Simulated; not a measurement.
# 1H-WS₂ monolayer: projected density of states

1H-WS₂ monolayer, a = 3.124 Å in the plane. Computed with PBEsol (a plane-wave cutoff of 420 eV and 12 × 12 × 1 k-points). The curves are smoothed (Gaussian, σ = 0.17 eV). Zero is the top of the valence band. Much of the empty weight without a curve is what the projection leaves unassigned; the run counts them as W 6p, though other empty shells have a part in them.

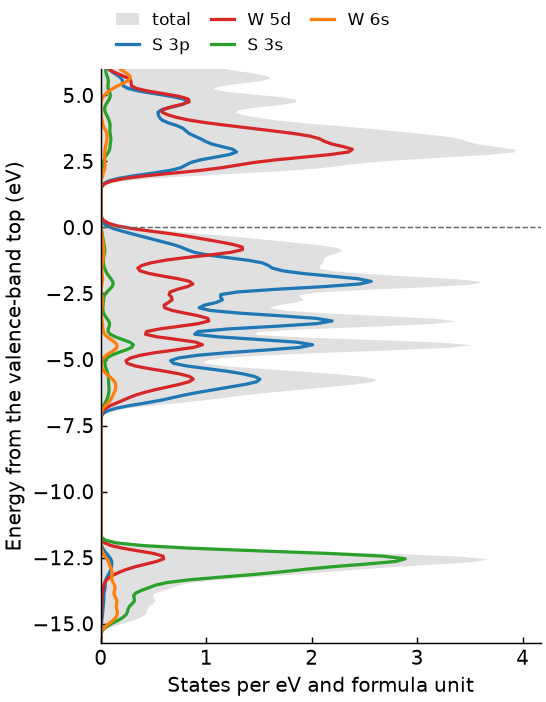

The uppermost 1 eV of the filled states is mainly W 5d (63 %) with S 3p (32 %). Above the gap of 2.0 eV, the first 1.5 eV of empty states are a mix of W 5d (59 %) and S 3p (32 %). The tallest filled peak in the plot stands near −12.5 eV and is mostly S 3s (79 %) with W 5d (16 %).

PBEsol as a rule gives too small a gap. The run has no spin–orbit coupling, which matters for W.

Measured cost: 3.2 s on 8 threads of AMD EPYC 7B13 (Zen 3), shared host (SCF, states at listed k-points, fields at the nuclei and DOS, PBEsol, WS2, 3 atoms, k-mesh 12×12×1, cutoff 420 eV).
